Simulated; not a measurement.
## A series of single points on ZrS

System: ZrS (I4mm, 2 atoms in the cell).
Method: DFT PBE, scalar-relativistic, plane waves, PAW, no spin polarisation.

The 6 runs differ only in the geometry, by an even scaling of the cell at fixed fractional positions. The structure derives from an entry of the Crystallography Open Database.

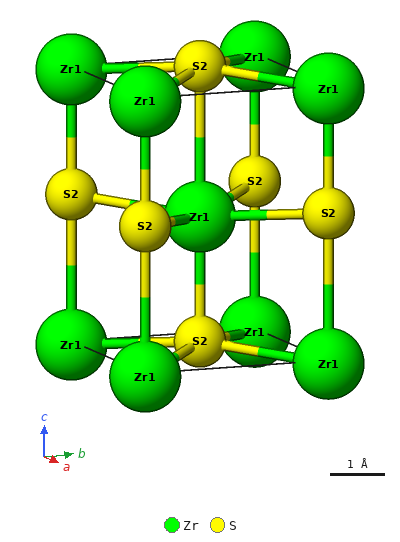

Figure 1. The structure of run 4 (ball-and-stick view of the cell 2 times as large as that of the calculation, set on its symmetry axes, seen slightly off an axis; atoms are numbered from 1 in the order of the input).

### Input of run 4
```yaml
crystal:
  lattice:
    - [0.0, 2.6142601006, 2.6142601006]
    - [2.6142601006, 0.0, 2.6142601006]
    - [2.6142601006, 2.6142601006, 0.0]
  atoms:
    - { symbol: Zr, position: [0.0120990949, 0.0120990949, -0.0120990949] }
    - { symbol: S, position: [0.4655734332, 0.4655734332, 0.5344265668] }
basis:
  ecutwfc: 420
kpoints:
  mp_grid: { grid: [14, 14, 14] }
hamiltonian:
  xc: pbe
scf:
  occupations: { method: gaussian, width: 0.15 }
output:
  forces: true
  stress: true
  eigenvalues: true
```

Command:
```bash
dft run input.yaml --threads 1 --pin off --max-ram 2048MiB --backend cpu --events-out ev --progress --plain --runs-dir out
```

Run 3 differs from it as follows:
```diff
-    - [0.0, 2.6142601006, 2.6142601006]
-    - [2.6142601006, 0.0, 2.6142601006]
-    - [2.6142601006, 2.6142601006, 0.0]
+    - [0.0, 2.5925617418, 2.5925617418]
+    - [2.5925617418, 0.0, 2.5925617418]
+    - [2.5925617418, 2.5925617418, 0.0]
```

### Results, with one run withheld

```tsv
run	volume per atom (Å³)	free energy per atom, from the lowest run given (meV)	pressure (GPa)
1	16.560	85.32	16.59
2	16.987	47.61	11.85
3	17.426	?	?
4	17.867	5.70	3.76
5	18.315	0.00	0.39
6	18.777	3.36	−2.65
```

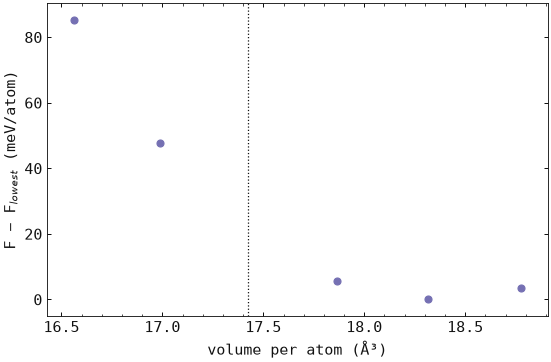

Figure 2. Free energy per atom of the runs given; the dotted line marks run 3.

What should run 3 give?

A cubic polynomial in V^(−2/3) (the Birch–Murnaghan form), fitted to the 5 runs given, misses them by at most 0.01 meV per atom. With x = V^(−2/3) − 0.14741 Å⁻², it reads F = 11.371 + 6068.5 x + 8.0752e+05 x² + 8.4602e+05 x³ (meV per atom). At run 3 it gives 21.18 meV per atom, and the run itself gives 21.16. The slope of the fit gives a pressure −dF/dV of 7.55 GPa there, and the run prints 7.55 GPa. The fit has its minimum at 18.371 Å³ per atom, where V d²F/dV² gives 128 GPa. Cell shape and fractional positions are held, so this is the stiffness under even scaling; the relaxed bulk modulus wasn't computed.

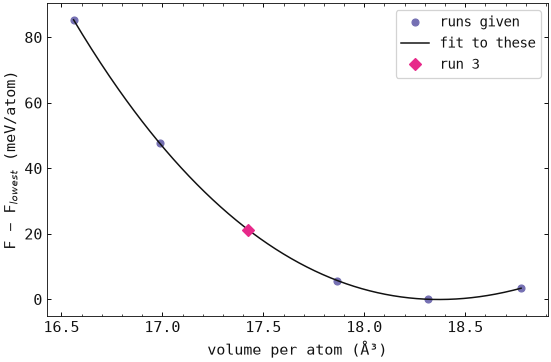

Figure 3. The fit and the withheld run.

### Output, shortened to warnings, some set-up lines, iterations and results (run 3)
```
Basis set: ecut = 420 eV, 701 PW (Γ), exchange–correlation on 50×50×50 points (8 copies of the dense FFT grid, shifted against one another)
Symmetry: 8 space group operations
k-points: 244 of 2744 (time reversal used)
Initial density: superposition of atomic densities (neutral atoms: chi_scale 0, normalization atom), corrected by the library's trained network
[...]
SCF iter   1: F=—  HF=-5088.481461 eV  |F-HF|=—  |Δ(HF+E_count)|=         —  Δρ=2.26e-3  dr2=1.05e-3  ethr=1.77e-3  ⟨swp⟩=5.6  Hψ=40402  notcnv=0
SCF iter   2: F=—  HF=-5088.479249 eV  |F-HF|=—  |Δ(HF+E_count)|=   2.21e-3  Δρ=1.40e-3  dr2=6.42e-4  ethr=5.84e-6  ⟨swp⟩=2.3  Hψ=7554  notcnv=0
SCF iter   3: F=—  HF=-5088.479289 eV  |F-HF|=—  |Δ(HF+E_count)|=   3.95e-5  Δρ=4.50e-4  dr2=5.54e-5  ethr=3.57e-6  ⟨swp⟩=2.0  Hψ=5369  notcnv=0
SCF iter   4: F=—  HF=-5088.479297 eV  |F-HF|=—  |Δ(HF+E_count)|=   8.60e-6  Δρ=2.05e-4  dr2=1.08e-5  ethr=3.08e-7  ⟨swp⟩=2.1  Hψ=4850  notcnv=0
SCF iter   5: F=—  HF=-5088.479296 eV  |F-HF|=—  |Δ(HF+E_count)|=   1.39e-6  Δρ=3.25e-5  dr2=2.68e-7  ethr=5.99e-8  ⟨swp⟩=2.8  Hψ=5730  notcnv=0
SCF iter   6: F=-5088.479296 eV  HF=-5088.479296 eV  |F-HF|=1.01e-9  |Δ(HF+E_count)|=   7.31e-8  Δρ=5.23e-6  dr2=7.19e-9  ethr=5.56e-10  ⟨swp⟩=7.0  Hψ=19142  notcnv=0
SCF 1 converged in 6 iterations: F = -5088.479296 eV  dr2 = 7.19e-9
SCF converged after 6 iterations
Free energy (F): -5088.479296 eV
Harris-Foulkes:  -5088.479296 eV  (|F-HF|=1.01e-9)
Internal energy: -5088.462848 eV  (E = F + TS)
E sigma→0 (E₀):  -5088.471072 eV
Entropy (-TS):   -0.016448 eV (-8.224 meV/atom)
Fermi energy:    15.129911 eV
--- Per-component energies (eV) ---
  E_band       = -61.859332
  E_kinetic    = 447.766533
  E_local      = -685.688462  (includes V_loc(G=0)·N_el)
  E_nonlocal   = 107.925914
  E_hartree    = 218.234641
  E_xc         = -262.017629
  E_vxc        = -282.884941  (∫ρ·V_xc dr)
  E_paw        = -3554.577392  (= ΣΔE_a)
  E_vpaw       = -85.448486  (= ΣTr[D̂ρ^β])
  E_aug_tail   = 0.000027  (compensation charges beyond the density's cutoff)
  E_ewald      = -1360.106481
  E_smearing   = -0.016448  (= −TS)
  E_closure    = -0.000000  (closes the sum)
  Σ components = -5088.479296   (vs F -5088.479296, Δ=0.00e0)
--- Forces (eV/Å), atoms counted from 1 ---
  atom   1  Zr    -0.00000000    -0.00000000    -1.92703350
  atom   2  S     -0.00000000     0.00000000     1.92706114
  max |Σ_I F_I| component: 2.76e-5 eV/Å
--- Stress (GPa, compression-positive) ---
        2.484383       0.000000       0.000000
        0.000000       2.484383       0.000000
        0.000000       0.000000      17.679437
  P = ⅓ Tr σ = 7.5494 GPa (75.494 kbar)
```

Cost: 6 timed runs behind this (PBE single point; inputs of 2 atoms) took 10 to 14 s of wall time each (median 11 s), on one thread of AMD EPYC 7R43 (Zen 3). The hosts were shared, and the program was a development build.
